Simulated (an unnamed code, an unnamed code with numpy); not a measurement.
# Rb2Te: band edges, effective masses and transport, part 2 of 2

Aim: where do the bands of Rb2Te have their extrema, how heavy are electrons and holes, and what Seebeck coefficient follows?

unnamed code; DFT LDA, scalar-relativistic, plane waves, PAW.

So far, gap on the ground-state mesh (eV): step 2 (a first look on a coarse mesh) 1.65; step 3 (relaxation) 1.80; step 5 (tight relaxation) 1.81. The relaxed cell has a = 8.264 Å (conventional setting).

### Step 6. Band mesh and path

A mesh of 10×10×10 points at fixed density shows where the extrema lie and feeds the interpolation.

File input.yaml:

```yaml
crystal:
  lattice:
    - [0.0, 4.1321096067, 4.1321096067]
    - [4.1321096067, 0.0, 4.1321096067]
    - [4.1321096067, 4.1321096067, 0.0]
  atoms:
    - { symbol: Rb, position: [0.25, 0.25, 0.25] }
    - { symbol: Rb, position: [0.75, 0.75, 0.75] }
    - { symbol: Te, position: [0.0, 0.0, 0.0] }
kpoints:
  mp_grid: { grid: [6, 6, 6] }
  band_path:
    path:
      - [[0.0, 0.0, 0.0], [0.5, 0.0, 0.5], [0.5, 0.25, 0.75], [0.375, 0.375, 0.75], [0.0, 0.0, 0.0], [0.5, 0.5, 0.5], [0.625, 0.25, 0.625], [0.5, 0.25, 0.75], [0.5, 0.5, 0.5], [0.375, 0.375, 0.75]]
      - [[0.625, 0.25, 0.625], [0.5, 0.0, 0.5]]
    npoints: 8
hamiltonian:
  xc: lda
scf:
  occupations: { method: gaussian, width: 0.01 }
  n_extra_bands: 9
output:
  eigenvalues: true
  boltztrap: { nscf_kmesh: [10, 10, 10] }
checkpoint:
  read: start.run
  write: ck
  compress: false
  write_wavefunctions: false
  write_every: 100000
```

Started as:

```bash
> dft run input.yaml --threads 16 --pin off --max-ram 61440MiB --backend cuda --events-out ev --progress --plain --runs-dir out --max-vram 78GiB
```

Numbers of over 12 decimals in the logs are rounded to 6 here.

What it wrote:

```text
[...]
GPU FFT provider: cuFFT
GPU libraries: cuBLAS 13.8.1, cuFFT 12.4.0, cuSOLVER 12.3.2
[...]
Crystal: 3 atoms, lattice volume = 141.106 Å³
Basis set: ecut = 420 eV, 2733 PW (Γ)
Bands: 26, of which v1, the nominal top of the filled ones, is band 17 counted from 1 (16 counted from 0)
Symmetry: 48 space group operations
[...]
k-points: 16 of 216
[...]
GPU buffer pool allocated for 64000 grid points (all kernels)
[...]
SCF iter   2: F=-13171.767103 eV  HF=-13171.767103 eV  |F-HF|=1.11e-10  |Δ(HF+E_count)|=   3.38e-8  Δρ=2.51e-7  dr2=1.50e-10  ethr=1.00e-12  ⟨swp⟩=7.4  Hψ=2097  notcnv=0
SCF 1 converged in 2 iterations: F = -13171.767103 eV  dr2 = 1.50e-10
[...]
NSCF: frozen V_eff on 82 k-points, pencils in batches of 32, up to order 116
[...]
SCF converged after 2 iterations
Free energy (F): -13171.767103 eV
[...]
Internal energy: -13171.767103 eV  (E = F + TS)
E sigma→0 (E₀):  -13171.767103 eV
Fermi energy:    4.133457 eV
[...]
--- Band table (eV; the first three rows and the last of 16) ---
  k-point 0: bands = [... 13 lower, -5.5185, 2.9114, 2.9114, 2.9114, 5.0369, 7.4449, 7.4449, 9.7225, ... 5 higher]
  k-point 1: bands = [... 13 lower, -5.4253, 2.7334, 2.9565, 2.9565, 5.5937, 7.5073, 7.5073, 9.0397, ... 5 higher]
  k-point 2: bands = [... 13 lower, -5.2661, 2.5643, 3.0493, 3.0493, 6.5316, 7.7040, 7.7040, 8.0566, ... 5 higher]
  k-point 15: bands = [... 13 lower, -5.1408, 2.5101, 2.9744, 3.2227, 6.1509, 7.4431, 8.1975, 8.8244, ... 5 higher]
```

Run time: 1.9 s. Hardware: 1 × NVIDIA GB200 with 16 threads of Arm Neoverse V2, shared host; peak memory 0.98 GiB; 2.3 s of CPU time.

Electronic bands along the path, in eV, zero at the Fermi level of the run; v1 is the highest filled band, c1 the lowest empty one:

```csv
point,v3,v2,v1,c1,c2,c3,c4
Γ,-1.22,-1.22,-1.22,0.90,3.31,3.31,5.59
X,-1.84,-0.90,-0.90,1.90,2.98,4.33,4.97
W,-1.40,-1.40,-0.91,2.06,3.66,3.66,4.52
K,-1.60,-1.15,-0.94,2.08,3.29,4.38,4.50
Γ,-1.22,-1.22,-1.22,0.90,3.31,3.31,5.59
L,-1.60,-1.04,-1.04,2.96,3.13,3.73,3.73
U,-1.60,-1.15,-0.94,2.08,3.29,4.38,4.50
W,-1.40,-1.40,-0.91,2.06,3.66,3.66,4.52
L,-1.60,-1.04,-1.04,2.96,3.13,3.73,3.73
K,-1.60,-1.15,-0.94,2.08,3.29,4.38,4.50
jump to U,-1.60,-1.15,-0.94,2.08,3.29,4.38,4.50
X,-1.84,-0.90,-0.90,1.90,2.98,4.33,4.97
```

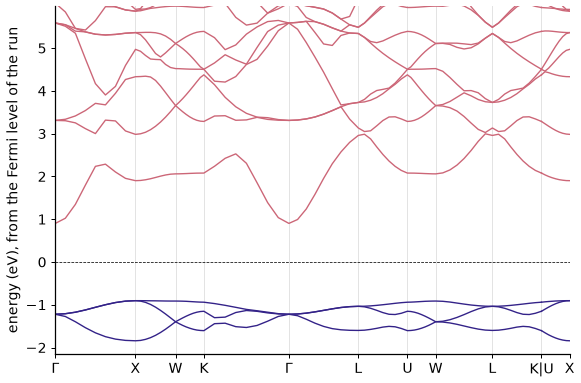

Electronic bands along the path; lines of filled and empty bands in two colours.

On this path the gap is indirect, 1.81 eV, with the valence top at X and the conduction bottom at Γ. The least direct gap is 2.12 eV.

### Step 7. Curvature at the band edges

Central differences along 13 directions give the curvature at each extremum. Two step lengths are used, which the caption names.

input.yaml, the sections that differ from step 6:

```yaml
kpoints:
  mp_grid: { grid: [6, 6, 6] }
output:
  eigenvalues: true
  eigenstates:
    kpoints:
      - [0.0, 0.0, 0.0]
      - [0.0, 0.005261165, 0.005261165]
      - [0.005261165, 0.0, 0.005261165]
      - [0.005261165, 0.005261165, 0.0]
      - [0.003720206, 0.003720206, 0.007440411]
      - [-0.003720206, 0.003720206, 0.0]
      - [0.003720206, 0.007440411, 0.003720206]
      - [-0.003720206, 0.0, 0.003720206]
      [... 151 more points cut here ...]
# crystal, hamiltonian, scf, checkpoint: as in step 6
```

What it wrote:

```text
[...]
GPU FFT provider: cuFFT
GPU libraries: cuBLAS 13.8.1, cuFFT 12.4.0, cuSOLVER 12.3.2
[...]
Crystal: 3 atoms, lattice volume = 141.106 Å³
Basis set: ecut = 420 eV, 2733 PW (Γ)
Bands: 26, of which v1, the nominal top of the filled ones, is band 17 counted from 1 (16 counted from 0)
Symmetry: 48 space group operations
[...]
k-points: 16 of 216
[...]
GPU buffer pool allocated for 64000 grid points (all kernels)
[...]
SCF iter   2: F=-13171.767103 eV  HF=-13171.767103 eV  |F-HF|=1.11e-10  |Δ(HF+E_count)|=   3.38e-8  Δρ=2.51e-7  dr2=1.50e-10  ethr=1.00e-12  ⟨swp⟩=7.4  Hψ=2097  notcnv=0
SCF 1 converged in 2 iterations: F = -13171.767103 eV  dr2 = 1.50e-10
[...]
SCF converged after 2 iterations
Free energy (F): -13171.767103 eV
[...]
Internal energy: -13171.767103 eV  (E = F + TS)
E sigma→0 (E₀):  -13171.767103 eV
Fermi energy:    4.133457 eV
[...]
--- Band table (eV; the first three rows and the last of 16) ---
  k-point 0: bands = [... 13 lower, -5.5185, 2.9114, 2.9114, 2.9114, 5.0369, 7.4449, 7.4449, 9.7225, ... 5 higher]
  k-point 1: bands = [... 13 lower, -5.4253, 2.7334, 2.9565, 2.9565, 5.5937, 7.5073, 7.5073, 9.0397, ... 5 higher]
  k-point 2: bands = [... 13 lower, -5.2661, 2.5643, 3.0493, 3.0493, 6.5316, 7.7040, 7.7040, 8.0566, ... 5 higher]
  k-point 15: bands = [... 13 lower, -5.1408, 2.5101, 2.9744, 3.2227, 6.1509, 7.4431, 8.1975, 8.8244, ... 5 higher]
```

It took 1.3 s on 1 × NVIDIA GB200 with 16 threads; peak memory 1 GiB; 2.6 s of CPU time.

This step gave:

- gap: 1.807 eV
- least direct gap at the extrema: 2.125 eV

Principal masses from central differences at 0.008 and 0.03 1/Å; none where several bands meet, where no mass tensor could be fitted or where the gap at the point is too small for a parabola. Band extrema:

| band | point | k1 | k2 | k3 | valleys in the zone | degeneracy | E - E_VBM (eV) | direct gap there (eV) | m1 (m_e) | m2 (m_e) | m3 (m_e) | DOS mass of one valley (m_e) | conductivity mass (m_e) | non-parabolicity (1/eV) |
| --- | --- | --- | --- | --- | --- | --- | --- | --- | --- | --- | --- | --- | --- | --- |
| conduction | (0,0,0) | 0 | 0 | 0 | 1 | 1 | 1.807 | 2.125 | 0.277 | 0.277 | 0.277 | 0.277 | 0.277 | - |
| conduction | (0,-0.5,-0.5) | 0 | -0.5 | -0.5 | 3 | 1 | 2.805 | 2.805 | 0.623 | 1.57 | 1.57 | 1.16 | 1.04 | - |
| valence | (0,-0.5,-0.5) | 0 | -0.5 | -0.5 | 3 | 2 | 0 | 2.805 | - | - | - | - | - | - |

Cartesian directions of the cell. Directional masses, by row:

```
      band          point  branch from the edge  offset from the edge (eV)  m along 100 (m_e)  m along 010 (m_e)  m along 001 (m_e)  m along 110 (m_e)  m along 101 (m_e)  m along 011 (m_e)  m along 111 (m_e)
conduction        (0,0,0)                     1                          0              0.277              0.277              0.277              0.277              0.277              0.277              0.277
conduction  (0,-0.5,-0.5)                     1                          0              0.623               1.58               1.58              0.892              0.892               1.57               1.04
   valence  (0,-0.5,-0.5)                     1                          0               2.95                 23                 23               5.22               5.22               7.69               5.01
   valence  (0,-0.5,-0.5)                     2                          0               2.95              0.837              0.837               1.31               1.31              0.903               1.18
```

The refined gap is 1.807 eV, within a few meV of the value on the ground-state mesh. Spin–orbit coupling is left out, and with these heavy atoms it can move the edges and change the masses.

### Step 8. Transport from the interpolated bands

The bands are interpolated by star functions and summed on a fine mesh. With rigid bands and one relaxation time τ, the Seebeck coefficient is free of τ and the conductivities scale with it.

This step: DFT LDA, scalar-relativistic, plane waves, PAW (unnamed code with numpy post-processing).

Numbers from this step:

```yaml
hole_density_of_states_mass_at_300_k: 17 m_e, all valleys
electron_density_of_states_mass_at_300_k: 0.284 m_e, all valleys; rough where light
gap_used: 1.807 eV
```

Rigid bands, constant relaxation time; rows that the mesh does not resolve are left out; x, y and z agree. Transport, by row, the first 40 of 47 rows:

| T (K) | doping (cm^-3, + holes) | mu - E_VBM (eV) | S x (uV/K) | sigma/tau x (1/(Ω m s)) | kappa_e/tau x (W/(m K s)) | S² sigma/tau x (W/(m K² s)) | R_H, B along z (cm³/C) | Lorenz number (1e-8 V²/K²) | conductivity mass (m_e) | minority/majority carriers | mean S with tau ~ 1/DOS (uV/K) |
| --- | --- | --- | --- | --- | --- | --- | --- | --- | --- | --- | --- |
| 300 | -1.00e21 | 2.778 | -14.1 | 5.80e19 | 4.44e14 | 1.15e10 | -0.00627 | 2.55 | 0.486 | 3.80e-47 | 38.5 |
| 300 | -3.00e20 | 2.315 | -20.6 | 2.29e19 | 1.66e14 | 9.66e9 | -0.0208 | 2.42 | 0.37 | 7.50e-39 | -8.4 |
| 300 | -1.00e20 | 2.068 | -40 | 8.75e18 | 6.22e13 | 1.40e10 | -0.0626 | 2.37 | 0.322 | 3.20e-34 | -19.5 |
| 300 | -3.00e19 | 1.924 | -84.6 | 2.83e18 | 1.86e13 | 2.02e10 | -0.208 | 2.2 | 0.299 | 2.80e-31 | -57.8 |
| 300 | -1.00e19 | 1.855 | -149.7 | 9.66e17 | 5.84e12 | 2.16e10 | -0.625 | 2.02 | 0.292 | 1.20e-29 | -114.9 |
| 300 | -3.00e18 | 1.808 | -240.7 | 2.92e17 | 1.67e12 | 1.69e10 | -2.08 | 1.9 | 0.289 | 2.50e-28 | -199.5 |
| 300 | -1.00e18 | 1.775 | -331.5 | 9.77e16 | 5.45e11 | 1.07e10 | -6.25 | 1.86 | 0.288 | 2.70e-27 | -287.7 |
| 300 | -1.00e17 | 1.713 | -528.2 | 9.78e15 | 5.40e10 | 2.73e9 | -62.5 | 1.84 | 0.288 | 2.90e-25 | -483.1 |
| 300 | 1.00e17 | 0.2526 | 1015 | 5.26e14 | 2.04e9 | 5.42e8 | 85.9 | 1.29 | 5.35 | 2.90e-25 | 1007 |
| 300 | 1.00e18 | 0.1931 | 816.3 | 5.26e15 | 2.04e10 | 3.51e9 | 8.59 | 1.29 | 5.35 | 2.90e-27 | 808.6 |
| 300 | 3.00e18 | 0.1647 | 721.6 | 1.58e16 | 6.11e10 | 8.22e9 | 2.86 | 1.29 | 5.35 | 3.30e-28 | 714 |
| 300 | 1.00e19 | 0.1335 | 617.9 | 5.26e16 | 2.04e11 | 2.01e10 | 0.859 | 1.29 | 5.35 | 2.90e-29 | 610.2 |
| 300 | 3.00e19 | 0.105 | 523.2 | 1.58e17 | 6.11e11 | 4.32e10 | 0.287 | 1.29 | 5.36 | 3.30e-30 | 515.6 |
| 300 | 1.00e20 | 0.0734 | 419.5 | 5.25e17 | 2.04e12 | 9.24e10 | 0.0861 | 1.3 | 5.37 | 2.90e-31 | 411.9 |
| 300 | 3.00e20 | 0.0438 | 324.8 | 1.57e18 | 6.19e12 | 1.65e11 | 0.0289 | 1.32 | 5.4 | 3.00e-32 | 317.6 |
| 300 | 1.00e21 | 0.0082 | 221.2 | 5.12e18 | 2.12e13 | 2.50e11 | 0.00883 | 1.38 | 5.5 | 2.30e-33 | 214.8 |
| 600 | -1.00e21 | 2.744 | -30.7 | 5.66e19 | 9.02e14 | 5.33e10 | -0.00641 | 2.66 | 0.498 | 3.50e-23 | 38.7 |
| 600 | -3.00e20 | 2.31 | -41.5 | 2.27e19 | 3.22e14 | 3.90e10 | -0.0208 | 2.36 | 0.373 | 5.20e-19 | -16.5 |
| 600 | -1.00e20 | 2.059 | -78.2 | 8.62e18 | 1.14e14 | 5.28e10 | -0.0626 | 2.21 | 0.327 | 2.00e-16 | -43.2 |
| 600 | -3.00e19 | 1.905 | -147.3 | 2.76e18 | 3.31e13 | 5.98e10 | -0.208 | 2 | 0.307 | 1.30e-14 | -107.2 |
| 600 | -1.00e19 | 1.818 | -228.9 | 9.38e17 | 1.07e13 | 4.91e10 | -0.626 | 1.9 | 0.301 | 2.10e-13 | -185.2 |
| 600 | -3.00e18 | 1.745 | -327.7 | 2.83e17 | 3.14e12 | 3.04e10 | -2.09 | 1.85 | 0.298 | 2.90e-12 | -281.9 |
| 600 | -1.00e18 | 1.685 | -420.9 | 9.46e16 | 1.04e12 | 1.68e10 | -6.26 | 1.83 | 0.298 | 2.80e-11 | -374.3 |
| 600 | -1.00e17 | 1.564 | -618.6 | 9.47e15 | 1.04e11 | 3.62e9 | -62.6 | 1.83 | 0.298 | 2.90e-9 | -571.7 |
| 600 | 1.00e17 | 0.5468 | 1070 | 4.45e14 | 3.07e9 | 5.09e8 | 96.2 | 1.15 | 6.33 | 2.90e-9 | 1076 |
| 600 | 1.00e18 | 0.4278 | 871 | 4.45e15 | 3.07e10 | 3.38e9 | 9.62 | 1.15 | 6.33 | 2.90e-11 | 877.2 |
| 600 | 3.00e18 | 0.371 | 776.4 | 1.34e16 | 9.21e10 | 8.05e9 | 3.21 | 1.15 | 6.33 | 3.20e-12 | 782.6 |
| 600 | 1.00e19 | 0.3087 | 672.6 | 4.45e16 | 3.07e11 | 2.01e10 | 0.962 | 1.15 | 6.33 | 2.90e-13 | 678.8 |
| 600 | 3.00e19 | 0.2518 | 578 | 1.34e17 | 9.21e11 | 4.46e10 | 0.321 | 1.15 | 6.33 | 3.20e-14 | 584.2 |
| 600 | 1.00e20 | 0.1891 | 474.2 | 4.44e17 | 3.07e12 | 9.99e10 | 0.0963 | 1.15 | 6.34 | 2.80e-15 | 480.5 |
| 600 | 3.00e20 | 0.1311 | 379.5 | 1.33e18 | 9.25e12 | 1.91e11 | 0.0322 | 1.16 | 6.37 | 3.10e-16 | 386.2 |
| 600 | 1.00e21 | 0.0646 | 275.7 | 4.36e18 | 3.12e13 | 3.31e11 | 0.00974 | 1.19 | 6.46 | 2.50e-17 | 283.6 |
| 900 | -3.00e20 | 2.299 | -62.2 | 2.24e19 | 4.64e14 | 8.66e10 | -0.0209 | 2.31 | 0.378 | 2.70e-12 | -25.4 |
| 900 | -1.00e20 | 2.042 | -111.9 | 8.42e18 | 1.59e14 | 1.05e11 | -0.0628 | 2.1 | 0.335 | 2.20e-10 | -67.3 |
| 900 | -3.00e19 | 1.873 | -192.7 | 2.67e18 | 4.63e13 | 9.92e10 | -0.209 | 1.93 | 0.316 | 6.60e-9 | -144.8 |
| 900 | -1.00e19 | 1.763 | -279.7 | 9.06e17 | 1.52e13 | 7.09e10 | -0.627 | 1.86 | 0.311 | 8.10e-8 | -230.1 |
| 900 | -3.00e18 | 1.661 | -380.6 | 2.74e17 | 4.51e12 | 3.96e10 | -2.09 | 1.83 | 0.309 | 1.00e-6 | -330.2 |
| 900 | -1.00e18 | 1.573 | -474.4 | 9.13e16 | 1.50e12 | 2.06e10 | -6.27 | 1.82 | 0.309 | 9.40e-6 | -423.7 |
| 900 | -1.00e17 | 1.393 | -672.3 | 9.15e15 | 1.52e11 | 4.13e9 | -62.7 | 1.84 | 0.308 | 9.50e-4 | -621.6 |
| 900 | 1.00e17 | 0.854 | 1042 | 4.02e14 | 4.64e10 | 4.36e8 | 58.2 | 12.8 | 7.02 | 9.50e-4 | - |

Mean of the diagonal. Seebeck coefficient against p-type doping:

```
p-type doping (cm^-3)  300 K (μV/K)  600 K (μV/K)  900 K (μV/K)
               1.0e17          1015          1070          1042
               1.0e18           816           871           895
               3.0e18           722           776           801
               1.0e19           618           673           697
               3.0e19           523           578           602
               1.0e20           420           474           499
               3.0e20           325           380           404
               1.0e21           221           276           300
```

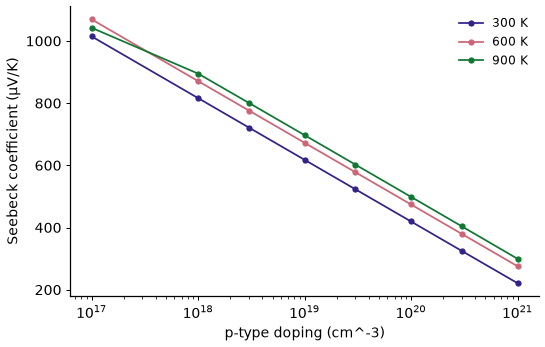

Seebeck coefficient against p-type doping.

The density of states has structure finer than the step of the table below, so its rows give means over 0.25 eV, whole bins alone (the curve runs from -1.5 to 3.3 eV). Peaks (eV: height): -0.660: 12.1, -0.220: 17.6.

Density of states against energy, zero at the valence-band maximum; means over each step:

```
energy (eV)  density of states (states/eV/cell)
      -1.25                                   0
      -1.00                               0.257
      -0.75                                5.13
      -0.50                                3.34
      -0.25                                9.49
       0.00                                5.78
       0.25                                   0
       0.50                                   0
       0.75                                   0
       1.00                                   0
       1.25                                   0
       1.50                                   0
       1.75                             0.00706
       2.00                              0.0692
       2.25                               0.129
       2.50                               0.189
       2.75                               0.457
       3.00                                2.41
```

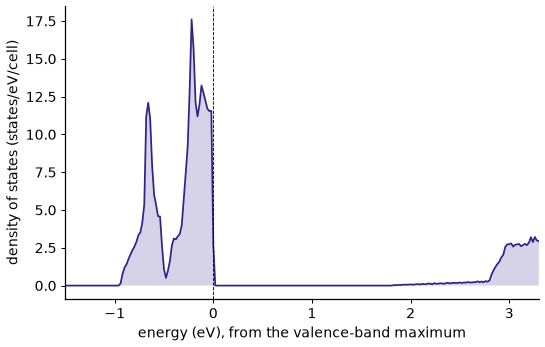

Density of states, plotted against energy.

Settings: bands on 10×10×10 points, 333 star functions (5 a point), sums on 70×70×70; no shift of the gap.

The thermal density-of-states mass of electrons, 0.28 mₑ, agrees with 0.28 mₑ from the curvature and the valley count.

### Step 9. What came out

* gap: 1.807 eV, indirect
* valence-band maximum: k = (0, -0.5, -0.5)
* conduction-band minimum: k = (0, 0, 0)
* electron masses (mₑ): 0.277, 0.277, 0.277
* hole valleys: 3
* hole masses along [100], from the top branch down (mₑ): 2.95, 2.95
* hole masses along [111], from the top branch down (mₑ): 5.01, 1.18
* Seebeck coefficient at 300 K, n-type 1e19 cm⁻³ (x, y, z): -150, -150, -150 µV/K
* Seebeck coefficient at 300 K, p-type 1e19 cm⁻³ (x, y, z): 618, 618, 618 µV/K

Rb2Te has an indirect gap of 1.81 eV at this level, from k = (0, -0.5, -0.5) to k = (0, 0, 0), with conductivity masses of 0.28 mₑ (from the curvature) for electrons and 5.3 mₑ (thermal average) for holes. The conduction valley is nearly isotropic. The valence top is 2-fold degenerate, so holes have several branches whose masses depend on direction. At 1e20 cm⁻³ and 300 K the power factor over τ is larger for holes, by a factor of 6.6; equal relaxation times are assumed, which favours heavy bands. Between 1e17 and 1e18 cm⁻³ the Seebeck coefficient of holes falls by 198 µV/K, the (k/e) ln 10 = 198 µV/K a decade of a non-degenerate gas. At 300 K and 1e18 cm⁻³ the holes give a Lorenz number of 1.29e-8 V²/K², against 1.86e-8 for one parabolic band: bands that are flat along one direction or narrow against kT pull it down (1.49e-8 in two dimensions). Holes this heavy tend to trap themselves as small polarons, for which band transport fails. Semilocal functionals usually give gaps that are too small, and light masses that are too light along with them. Spin–orbit coupling is left out, which can shift and split bands of the heavier elements.

[Launcher and loader lines and one remark on files are left out of these logs.]

[Logs are printed without paths, hosts, clocks, repeated set-up lines and the standing remarks that a program may print on its own settings, such as how far it seeks lower states.]

[Hosts, paths, dates, database ids (printed as entryN), source tags and the programs' standing remarks are cut or masked in the printed files.]
